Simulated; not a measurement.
# Al_Zn in ZnO (P6_3mc), charge −1, part 2 of 2

How does the lattice of ZnO (P6_3mc) respond to Al_Zn at charge −1, and which states lie at the filling edge? The model is a cell of 72 host atoms with 1 Zn taken out and 1 Al put in.

Plane-wave PAW DFT, r2SCAN; relaxation and single points of a defect supercell at fixed charge in a uniform background.

So far: The structure; Geometry, r2SCAN.

### 2. Geometry, r2SCAN (continued)

Level of this step: plane-wave PAW DFT, r2SCAN; relaxation of all atoms of a defect supercell at fixed charge in a uniform background; PAW set soft_1.

Step by step:

```tsv
step	energy less that of the first step (eV)	largest force component (eV/Å)
1	0.0000	2.5397
2	-1.2063	2.0396
3	-2.1654	0.1922
4	-2.1911	0.1614
5	-2.1961	0.1289
6	-2.2020	0.0228
7	-2.2026	0.0085
```

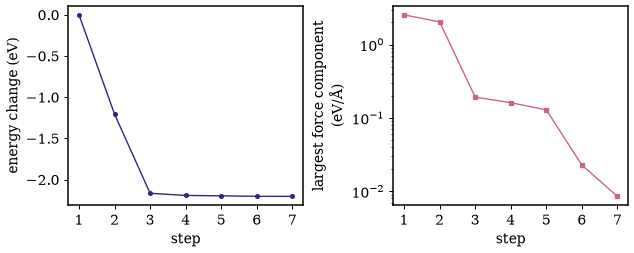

Energy and largest force along the relaxation.

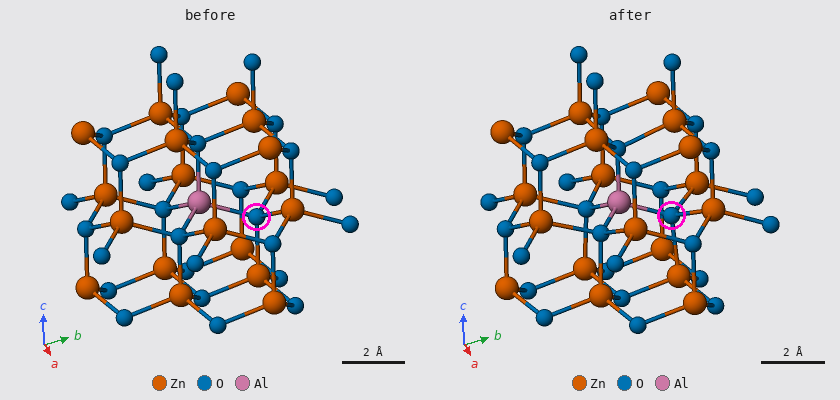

Before and after: the atoms that start within 5 Å of the centre. O43, which moves most, is ringed if it is among them.

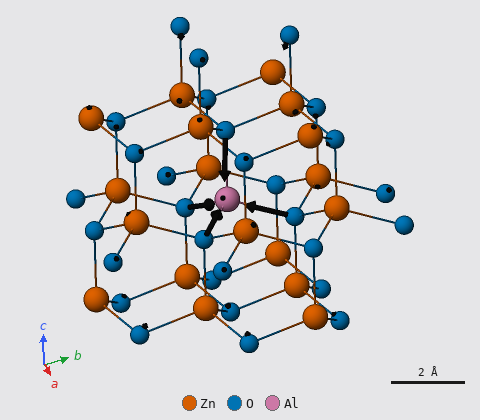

Displacements in the relaxation from the typed sites near the centre, exaggerated, the mean shift taken out; the longest in the cell stands for 0.19 Å.

The atoms that moved most (Å, from the sites as typed, ahead of the random displacement, the mean shift of all atoms taken out):

```tsv
atom	dx	dy	dz	length
O43	0.012	-0.181	0.060	0.191
O11	0.163	0.080	0.054	0.190
O40	0.013	-0.010	-0.182	0.183
O35	-0.135	0.081	0.065	0.170
O47	0.007	-0.015	-0.031	0.035
O15	0.016	-0.001	-0.024	0.029
O28	0.000	0.014	0.021	0.025
O52	-0.007	0.004	-0.022	0.023
```

The largest force component ends at 0.0085 eV/Å, within the tolerance of 0.02 eV/Å. The energy fell by 2.20 eV, counted from the randomly displaced start.

Neighbours of Al38 at the end:

```tsv
atom	distance (Å)
O43	1.787
O11	1.787
O35	1.791
O40	1.792
Zn45	3.198
Zn13	3.203
Zn33	3.204
Zn37	3.209
Zn41	3.219
Zn9	3.221
O36	3.223
Zn30	3.231
Zn62	3.235
Zn6	3.239
Zn70	3.242
Zn14	3.246
```

### 3. Levels and charges at this geometry

The relaxed structure is kept and the sampling changed to a 2×2×2 shifted mesh. This run also reports how far each state near the gap is spread, and the spin density at the nuclei.

The sampling is now a 2×2×2 shifted mesh.

Contents of qm1_M2.point/input.yaml:

```yaml
crystal:
  checkpoint: "../qm1_M2.relax.run"
  host: checkpoint
total_charge: -1
basis:
  ecutwfc: 500
  xc_grid: 2
hamiltonian:
  xc: r2scan
  pseudopotentials: { kind: paw, paw: { folder: soft_1 } }
kpoints:
  mp_grid: { grid: [2, 2, 2], shift: [0.5, 0.5, 0.5] }
magnetization:
  spin_polarized: true
  initial_magnetization: 2
  spin_locking: { lock_magnetization: hard }
scf:
  occupations: { method: fermi_dirac, width: 0.01 }
  max_iter: 80
output:
  forces: true
  eigenvalues: true
  charged_corrections:
    epsilon: [5.3, 5.3, 5.34]
    static_epsilon: [10.07, 10.07, 10.93]
    defect_position: [0.444444, 0.555556, 0.500209]
  eigenstates: { localisation: true }
  populations: true
  efg: {}
  band_densities: [{ bands: [v1, v1] }, { bands: [c1, c1] }]
  write_density: true
  write_potential: true
  volumetric_format: npy
  elf: true
checkpoint:
  read: "../qm1_M2.relax.run"
  write: "../qm1_M2.point.run"
  compress: false
  write_wavefunctions: false
  write_every: 100000
```

On the command line:

```sh
dft run input.yaml --threads 4 --pin off --max-ram 15073MiB --backend cpu --events-out ev --progress --plain --runs-dir out
```

Numbers of over 12 decimals in the logs are rounded to 6 here.

Output:

```text
[...]
crystal.checkpoint: the structure is that of <dir>, a `relax` run, at its step 7: its result, under r2scan at a charge of -1 e; 72 atoms read, 0 with a starting moment; crystal.structure_sha256 for this input is
[...]
Crystal: 72 atoms, lattice volume = 850.248 Å³
Basis set: ecut = 500 eV, 21561 PW (Γ), exchange–correlation on 144×144×160 points (8 copies of the dense FFT grid, shifted against one another)
Bands: 393, of which v1, the nominal top of the filled ones, is band 320 counted from 1 (319 counted from 0)
Symmetry: 1 space group operations
[...]
k-points: 4 of 8 (time reversal used)
[...]
Stability of the state it starts from, as read at its close in the collinear treatment: not read, because the mixer in use, unlike msr1, does not test its closes by its own steps (another_mixer); its run was given moments
Starting moments: Σ|m| = 2 μB on 72 of 72 sites; this step starts from the density that it was given
[...]
SCF iter  12: F=-137424.953789 eV  HF=-137424.953789 eV  |F-HF|=5.12e-9  |Δ(HF+E_count)|=   5.53e-9  Δρ=7.08e-7 (↑7.08e-7 ↓6.75e-7)  dr2=1.19e-8  dr2_τ=6.63e-11  dr2_m=1.32e-10  M=2.000 μB ∫|m|=2.066 μB  ethr=5.12e-12  ⟨swp⟩=6.5  Hψ=15700  notcnv=0
SCF 1 converged in 12 iterations: F = -137424.953789 eV  dr2 = 1.19e-8
[...]
this state was not tested for a lower state beside it, because the mixer in use, unlike msr1, does not test its closes by its own steps (another_mixer; see scf.mixing.algorithm and scf.lower_state_search)
SCF converged after 12 iterations
Magnetization: 2.0000 μB (321.0000 up, 319.0000 down)
Absolute magnetization: 2.0918 μB (∫|ρ↑−ρ↓|, with the PAW one-centre terms)
[...]
Per-site moments (μB) at R_I (Å): [(0.0025972, 0.809792), (0.00359043, 0.811122), (0.020377, 0.808938), [... 69 left out ...]
Free energy (F): -137424.953789 eV
[...]
Internal energy: -137424.953674 eV  (E = F + TS)
E sigma→0 (E₀):  -137424.953731 eV
Entropy (-TS):   -0.000116 eV (-0.002 meV/atom)
Fermi energy:    9.533087 (↑ 10.260492, ↓ 7.837563) eV
[...]
--- Forces (eV/Å), atoms counted from 1 ---
  atom   1  Zn     0.00602066    -0.00372819     0.00386892
  atom   2  Zn     0.04805197    -0.03891488     0.00301474
  [... 6 atoms left out ...]
  atom   9  Zn     0.02256784    -0.01404348    -0.02052540
  [... 1 atom left out ...]
  atom  11  O     -0.06210335     0.01018471     0.01630417
  [... 1 atom left out ...]
  atom  13  Zn     0.02541603    -0.01532399     0.01861872
  [... 19 atoms left out ...]
  atom  33  Zn     0.01221461    -0.01167985     0.00589119
  [... 1 atom left out ...]
  atom  35  O     -0.04549733     0.02514102    -0.00431193
  [... 2 atoms left out ...]
  atom  38  Al     0.05330459    -0.02892857     0.02704133
  [... 1 atom left out ...]
  atom  40  O     -0.06771663     0.02963726    -0.04042347
  atom  41  Zn     0.02694090    -0.02773028    -0.01739196
  [... 1 atom left out ...]
  atom  43  O     -0.03698186     0.04913034    -0.02528572
  [... 1 atom left out ...]
  atom  45  Zn     0.02937843     0.00780994     0.00874289
  [... 27 atoms left out ...]
  max |Σ_I F_I| component: 7.46e-3 eV/Å
--- PAW observables at the nuclei: V_zz in 10²¹ V/m², potentials from the cell's mean, atoms counted from 1 ---
  [... 16 lines on atoms farther from the defect left out ...]
  atom   9  Zn V_zz =    +3.632344   η = 0.0829   by run symmetry: allowed
            electrostatic potential = -3945.579095 V   contact ρ = 169867.251483 e/Å³   contact ρ_s (e/Å³): all electrons +1.713111, valence +1.720992
  [... 2 lines on atoms farther from the defect left out ...]
  atom  11  O  V_zz =    +0.569113   η = 0.9545   by run symmetry: allowed
[...]
atom  13  Zn V_zz =    +2.972074   η = 0.1926   by run symmetry: allowed
[...]
atom  33  Zn V_zz =    +3.737145   η = 0.0668   by run symmetry: allowed
[...]
atom  35  O  V_zz =    -0.488048   η = 0.5352   by run symmetry: allowed
[...]
atom  38  Al V_zz =    +0.178476   η = 0.3839   by run symmetry: allowed
[...]
atom  40  O  V_zz =    +0.312633   η = 0.4125   by run symmetry: allowed
[...]
atom  41  Zn V_zz =    +3.615354   η = 0.0993   by run symmetry: allowed
[...]
atom  43  O  V_zz =    -0.588230   η = 0.9194   by run symmetry: allowed
[...]
atom  45  Zn V_zz =    +2.893574   η = 0.1894   by run symmetry: allowed
[...]
F Makov-Payne    = n/a  (the rows are of the electrons' constant alone; dft place-levels tells what screens the charge)
[...]
--- Band table (eV; the first three rows and the last of 8) ---
[...]
[... further k-points left out ...]
--- Löwdin populations: 72 sites ---
  site symbol       q [e]    m [muB]
     0     Zn     10.5389     0.0212
     1     Zn     10.5495     0.0298
  [... 6 atoms left out ...]
     8     Zn     10.5548     0.0407
  [... 1 atom left out ...]
    10      O      7.1503     0.0224
  [... 1 atom left out ...]
    12     Zn     10.5524     0.0400
  [... 19 atoms left out ...]
    32     Zn     10.5346     0.0234
  [... 1 atom left out ...]
    34      O      7.1510     0.0171
  [... 2 atoms left out ...]
    37     Al      1.8798     0.0287
  [... 1 atom left out ...]
    39      O      7.1537     0.0194
    40     Zn     10.5569     0.0421
  [... 1 atom left out ...]
    42      O      7.1504     0.0224
  [... 1 atom left out ...]
    44     Zn     10.5506     0.0390
  [... 27 atoms left out ...]
  spilling = 0.009244 (of n_electrons = 640.000000)
--- Band densities, each state counted as filled ---
  window                                       electrons  max residual (eV)  cut levels
  bands: [v1, v1]                    1.000000 + 1.000000             1.6e-4           0
  bands: [c1, c1]                    1.000000 + 1.000000             1.5e-4           0
```

Wall time 8.5 min (4 threads of Arm Neoverse V2, shared host); peak memory 8.2 GiB; 32 min of CPU time.

Under r2SCAN at a 2×2×2 shifted mesh the largest force component on this structure is 0.08 eV/Å.

States next to the filling edge at the first k-point, on the run's own zero (eigenstates.tsv). The participation number counts the atoms that a state is spread over, of 72; bands count from 0.

```tsv
spin	band	energy (eV)	occupation	participation	largest share on	share
down	313	6.394	1.00	48.9	O4	0.05
down	314	6.447	1.00	50.2	O15	0.04
down	315	6.462	1.00	44.5	O31	0.04
down	316	6.484	1.00	49.6	O39	0.05
down	317	6.601	1.00	54.2	O24	0.03
down	318	6.687	1.00	50.3	O71	0.04
down	319	9.464	0.00	71.0	O51	0.02
down	320	10.297	0.00	58.1	Zn14	0.03
down	321	10.392	0.00	59.2	Zn37	0.02
down	322	10.633	0.00	69.9	O55	0.02
down	323	11.215	0.00	55.8	O16	0.03
up	315	6.423	1.00	46.0	O31	0.04
up	316	6.447	1.00	49.7	O39	0.05
up	317	6.561	1.00	54.3	O24	0.03
up	318	6.651	1.00	50.3	O71	0.04
up	319	9.379	1.00	70.8	O51	0.02
up	320	10.195	1.00	57.8	Zn14	0.03
up	321	10.325	0.00	59.4	Zn37	0.02
up	322	10.550	0.00	69.7	O12	0.02
up	323	11.116	0.00	55.6	O47	0.03
up	324	11.251	0.00	56.8	O39	0.03
up	325	12.034	0.00	65.2	Zn46	0.03
```

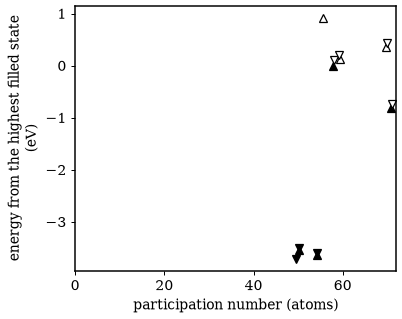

States next to the filling edge at the first k-point: energy against spread. Filled marks are occupied, open marks empty; triangles up and down are the spins.

Under r2SCAN at the first k-point of a 2×2×2 shifted mesh, the highest filled state is spin up, spread over 58 of 72 atoms, and the lowest empty one, 0.73 eV below it, is spin down, spread over 71 of 72 atoms.

Valence electrons by atom (Löwdin), nearest atoms first, with the excess over far atoms of the same element, which can also hold differences between inequivalent host sites (the log counts sites from 0):

```tsv
atom	distance from the centre (Å)	electrons	excess
Al38	0.02	1.880	-
O11	1.78	7.150	-0.173
O43	1.78	7.150	-0.173
O35	1.80	7.151	-0.172
O40	1.80	7.154	-0.169
Zn45	3.20	10.551	-0.001
Zn33	3.20	10.535	-0.017
Zn13	3.21	10.552	0.001
```

The atoms' spheres hold 0.89 of the 2 μB, none over 0.03 μB.

Contact couplings A = (2/3) μ0 ge μB gN μN ρs / (2S h), for each element's most abundant magnetic isotope:

```tsv
atom	isotope	distance from the centre (Å)	contact spin density (e/Å³)	A (MHz)
O51	17O	4.98	1.21	-54.2
O59	17O	4.97	1.11	-49.8
O27	17O	4.97	1.11	-49.7
O44	17O	4.56	1.06	-47.5
O12	17O	4.57	1.03	-46.2
O43	17O	1.78	1.01	-45.5
O11	17O	1.78	1.01	-45.3
O47	17O	4.92	1.01	-45.1
O15	17O	4.93	1.00	-45.1
O16	17O	3.78	1.00	-45.1
```

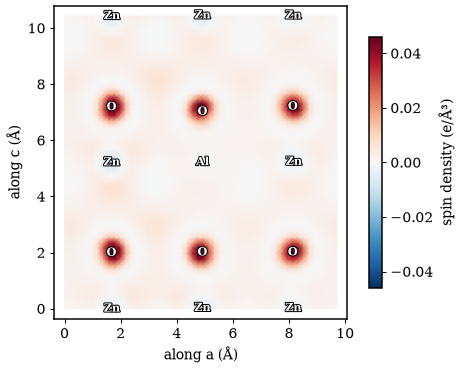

Spin density in the ac plane at fractional y = 0.556, through the centre, with atoms of Zn and O and Al within 0.45 Å of it.

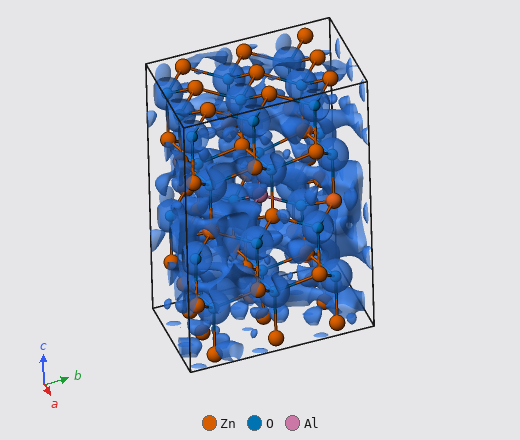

Surfaces of spin density = ±0.0032 e/Å³, which hold about 50 % of the integral of its size. The two colours are the two signs.

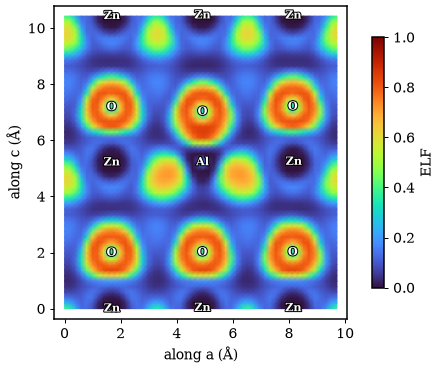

ELF in the ac plane at fractional y = 0.556, through the centre, with atoms of Zn and O and Al within 0.45 Å of it. It is the smooth field of the valence electrons, not physical close to the nuclei.

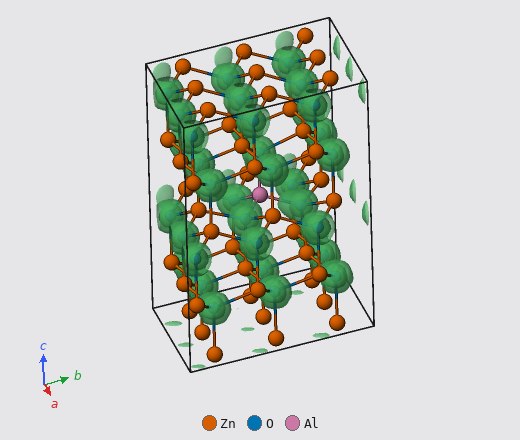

Surface of ELF = 0.79.

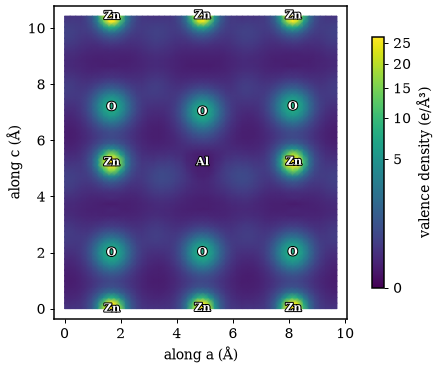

Valence density in the ac plane at fractional y = 0.556, through the centre, with atoms of Zn and O and Al within 0.45 Å of it. It is the smooth field of the valence electrons, not physical close to the nuclei. The colour scale is stretched toward low values.

From the caveats of place-levels on the r2SCAN run of this state at a 2×2×2 shifted mesh, each cut to its opening words:

- charge −1 (2 μB): it parts from the run at its places by a charge that spreads by about 4 Å along one vector (1.5 Å or more is wide), by its potential at epsilon [5.3, 5.3, [...]
- charge −1 (2 μB): its alignment with the host at atomic sites is doubtful: the mean over the far sites moves by -0.0837 eV from their farther parts to their nearer, more than [...]
- charge −1 (2 μB): its displacements don't fall off away from the defect: farther atoms stand 0.012 Å off the host's places
- charge −1 (2 μB): its moments are held at its close (magnetization.spin_locking), by a field of 0.664 eV a Bohr magneton, and its energy and levels are of the state that this [...]
- charge −1 (2 μB): flagged: stability check not made

### 4. What came out

- charge: −1
- total moment: 2.00 μB, locked in the input
- energy over the lowest state of this charge, uncorrected: 1.07 eV
- energy gained in the first finished relaxation of this state as set up: 2.20 eV, from the randomly displaced start
- largest displacement from the ideal sites: 0.19 Å
- neighbours of Al38: O 1.79, O 1.79, O 1.79, O 1.79, Zn 3.20, Zn 3.20, Zn 3.20, Zn 3.21, Zn 3.22, Zn 3.22, O 3.22, Zn 3.23, Zn 3.24, Zn 3.24 Å
- move of Al38 off its site: 0.01 Å
- highest filled state at the first k-point: spin up, spread over 58 of 72 atoms
- lowest empty state at the first k-point: 0.73 eV below it, spin down, spread over 71 of 72 atoms

In words: At charge −1 the cell relaxes by 2.20 eV from its start (a figure that depends in part on that start) in its first finished relaxation; after the last one (r2SCAN) atoms stand up to 0.19 Å from the ideal sites; at the first k-point the highest filled state is spread over 58 of 72 atoms and the lowest empty one lies 0.73 eV below it. place-levels (r2SCAN) holds charge −1 at 0 μB (lowest) and 2 μB (1.07 eV over the lowest), and puts (0/−1) at 1.26 eV (with band filling) above the valence top, with a gap of 1.23 eV. Another run of this charge, with another spin or start, lies 1.07 eV lower under r2SCAN at a 2×2×2 shifted mesh, so this is not the ground state. The energy fell by 2.203 eV from the randomly displaced start; against the sites as typed, O43 ends farthest off, by 0.19 Å, once the mean shift is taken out. Under r2SCAN the spin or a carrier reads as spread out; as far as it is, those hyperfine couplings shrink as the cell grows and aren't those of a centre alone. Keep in mind: r2SCAN makes the gap too small and tends to spread out bound carriers.

[Logs are printed without paths, hosts, clocks, repeated set-up lines and the standing remarks that a program may print on its own settings, such as how far it seeks lower states.]

[Hosts, paths, dates, database ids (printed as entryN), source tags and the programs' standing remarks are cut or masked in the printed files.]

[A defect's name tells the site on which it was built; relaxed atoms can leave that site.]

[For some hosts the program warned that the k-mesh of the response run may be too coarse for force constants and the static dielectric constant; such warnings are not shown here.]
